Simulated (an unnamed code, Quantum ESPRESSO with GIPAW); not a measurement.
# Shieldings and field gradients in BeF2, part 2 of 2

The task is to compute the NMR parameters of BeF2 site by site.

Quantum ESPRESSO with GIPAW; PBEsol.

So far. Step 2 (Ground state): It converged in 16 cycles to an estimated accuracy of 2e-12 Ry, on 9 irreducible k-points.

**3. Magnetic response (continued)**

Level of this step: DFT, PBEsol, plane-wave PAW (pslibrary 1.0.0 recipes), scalar-relativistic, GIPAW shieldings (Quantum ESPRESSO with GIPAW).

The f-sum rule is met to 0.016 of 42.1 (0.04 %). Converged shieldings require that this miss be small, but a small miss does not prove them. gipaw.x warns that with these symmetry operations the susceptibility and the shape term are unreliable; the other terms are not touched.

From the symmetric part of each tensor, with principal values σ11 ≤ σ22 ≤ σ33: σ_iso is their mean, the span is σ33 − σ11 and the skew 3(σ_iso − σ22)/span. (gipaw.x prints an anisotropy in another convention.)

| site | atom no. | atoms in cell | σ_iso (ppm) | span (ppm) | skew |
| --- | --- | --- | --- | --- | --- |
| F | 1 | 6 | 349.9 | 44.0 | 0.80 |
| Be | 7 | 3 | 98.35 | 2.00 | 0.01 |

The macroscopic shape term is switched off. For a spherical sample the valence susceptibility of this run would add about 7 ppm to every site, a rough estimate, since the susceptibility converges slowly and lacks part of the PAW terms, above all in hexagonal and trigonal cells. Differences within the crystal don't depend on it, but shieldings of different compounds can't be compared to better than a few ppm without it.

In this run the largest span is that of F (site symmetry 1), with principal values 333.8, 338.1 and 377.8 ppm.

**4. Electric field gradients**

9Be has a quadrupole moment, which couples to the field gradient and broadens the lines. The gradient is a property of the ground-state density and needs no response; it is taken from a second code that counts the whole PAW charge. C_Q = eQV_zz/h, with Q = 0.05288 barn for 9Be.

This step: DFT, PBEsol, plane-wave PAW, default files (PAW set soft_2), scalar-relativistic, field gradients (unnamed code), on the same atoms.

input.yaml

```yaml
crystal:
  lattice:
    - [4.688, 0.0, 0.0]
    - [-2.344, 4.0599270929, 0.0]
    - [0.0, 0.0, 5.185]
  atoms:
    - { symbol: F, position: [0.5870868147, 0.861810722, 0.1145283944] }
    - { symbol: F, position: [0.138189278, 0.7252760927, 0.4478617344] }
    - { symbol: F, position: [0.2747239073, 0.4129131853, 0.7811950644] }
    - { symbol: F, position: [0.861810722, 0.5870868147, 0.8854716056] }
    - { symbol: F, position: [0.7252760927, 0.138189278, 0.5521382656] }
    - { symbol: F, position: [0.4129131853, 0.2747239073, 0.2188049356] }
    - { symbol: Be, position: [0.5348462731, 0.5348462731, 0.0] }
    - { symbol: Be, position: [0.0, 0.4651537269, 0.66666667] }
    - { symbol: Be, position: [0.4651537269, 0.0, 0.33333333] }
kpoints:
  mp_grid: { grid: [4, 4, 4] }
scf:
  occupations: { method: fixed }
hamiltonian:
  xc: pbesol
  pseudopotentials: { kind: paw, frozen_core: stored }
output:
  forces: false
  stress: false
  efg: { quadrupole_moments_barn: { Be: 0.05288 } }
```

The run is started by

```bash
> dft run input.yaml --threads 4 --pin off --max-ram 8192MiB --backend cpu --events-out ev --progress --plain --runs-dir out
```

The log of the run:

```text
[... set-up, SCF cycles and energies left out ...]
--- PAW observables at the nuclei: V_zz in 10²¹ V/m², potentials from the cell's mean, atoms counted from 1 ---
  atom   1  F  V_zz =   +10.536579   η = 0.2126   by run symmetry: allowed
  atom   2  F  V_zz =   +10.536579   η = 0.2126   by run symmetry: allowed
  atom   3  F  V_zz =   +10.536579   η = 0.2126   by run symmetry: allowed
  atom   4  F  V_zz =   +10.536579   η = 0.2126   by run symmetry: allowed
  atom   5  F  V_zz =   +10.536579   η = 0.2126   by run symmetry: allowed
  atom   6  F  V_zz =   +10.536579   η = 0.2126   by run symmetry: allowed
  atom   7  Be V_zz =    +0.048520   η = 0.5643   by run symmetry: allowed   C_q = +0.0620 MHz
  atom   8  Be V_zz =    +0.048520   η = 0.5643   by run symmetry: allowed   C_q = +0.0620 MHz
  atom   9  Be V_zz =    +0.048520   η = 0.5643   by run symmetry: allowed   C_q = +0.0620 MHz
[the lines on potentials at the nuclei are left out]
```

Elapsed: 1.1 s, on 4 threads of Arm Neoverse V2, shared host; peak memory 0.32 GiB; 2.6 s of CPU time.

Among nuclei of half-integer spin the second-order effect is largest for 9Be on Be (spin 3/2, C_Q 0.06 MHz): at 9.4 T it moves the centre of gravity of the MAS line by -0.034 ppm from δ_iso, and by a quarter of that at twice the field, by δ_Q = −(3/40)(C_Q/ν0)²(1 + η²/3)[I(I+1) − 3/4]/[I²(2I−1)²] × 10⁶ ppm with ν0 = 56.2 MHz.

**5. NMR parameters by site**

Spectra are read against a reference compound, and shifts rise as shieldings fall. A slope other than one corrects for the functional's tendency to overstate or understate differences of shielding.

Reference lines, from the same functional and files: 19F: δ = (90.6 − σ) / 1.258, zero at CFCl3, fitted to 14 measured values, from BaF2, BaLiF3, CdF2, InF3, K3YF6, KF, LiF, MgF2 and NaF and others, with a scatter of 7.1 ppm r.m.s. (CaF2, LaF3 and ScF3 fall off this line, as semilocal functionals put their cations' empty d or f shells too low, and are left out), on σ without the shape term. Kinds of site that fitted badly were split off after the misses were seen, so the scatter is that of the points kept.

Covalently bonded atoms count as neighbours within 1.18 times the sum of their radii. Otherwise a cation's neighbours lie within 1.2 times its shortest bond (1.3 for large cations, each anion's radius taken off where they differ), and an anion's are the cations that count it.

| site | atom no. | atoms in cell | surroundings | bonds (Å) | δ_iso (ppm) | C_Q (MHz) | η_Q |
| --- | --- | --- | --- | --- | --- | --- | --- |
| F | 1 | 6 | bound to Be2 | 1.54 to 1.55 | -206.2 | - | - |
| Be | 7 | 3 | BeF4 | 1.54 to 1.55 | - | 0.06 | 0.56 |

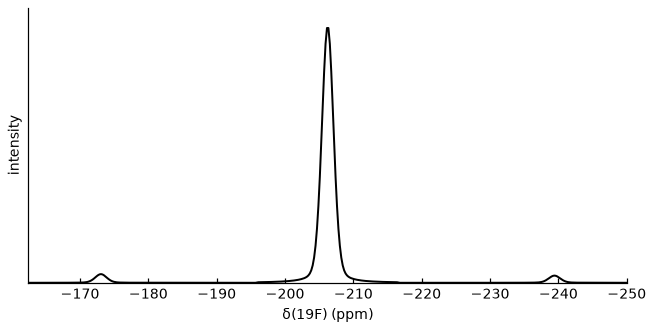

Simulated spectrum: 19F MAS at 25 kHz, 18.8 T (753.5 MHz), lines broadened by 2 ppm; rigid lattice, with dipolar and J couplings left out. Lines over 1.5 % of the strongest (ppm: area): -173.1: 0.03, -206.2: 1.00, -239.4: 0.03. Spinning sidebands lie 33.2 ppm apart.

**6. Results**

```json
{
  "19F shift": "-206.2 ppm",
  "9Be shielding without shape term": "98.35 ppm",
  "9Be size of C_Q": "0.06 MHz"
}
```

In words: 19F has one site (bound to Be2), with isotropic shift -206.2 ppm. No sound run at another cutoff or mesh is at hand, so convergence rests on the f-sum rule and on experience with these files. This build of gipaw.x prints that it is not audited and that its numbers are no references by themselves. It also reports spline_ps as false although the input sets it; why was not traced. The field gradients use PAW files made for PBE.

[Banner, clock, file and message-heading lines were taken out of the pw.x and gipaw.x logs.]

[Logs are printed without paths, hosts, clocks, repeated set-up lines and the standing remarks that a program may print on its own settings, such as how far it seeks lower states.]

[Hosts, paths, dates, database ids (printed as entryN), source tags and the programs' standing remarks are cut or masked in the printed files.]

[Where no reference line passes its bar on scatter, no shift is given, so a measured shift of this compound may stand uncompared.]

[This study's Quantum ESPRESSO runs used a patched development version (8.0dev).]
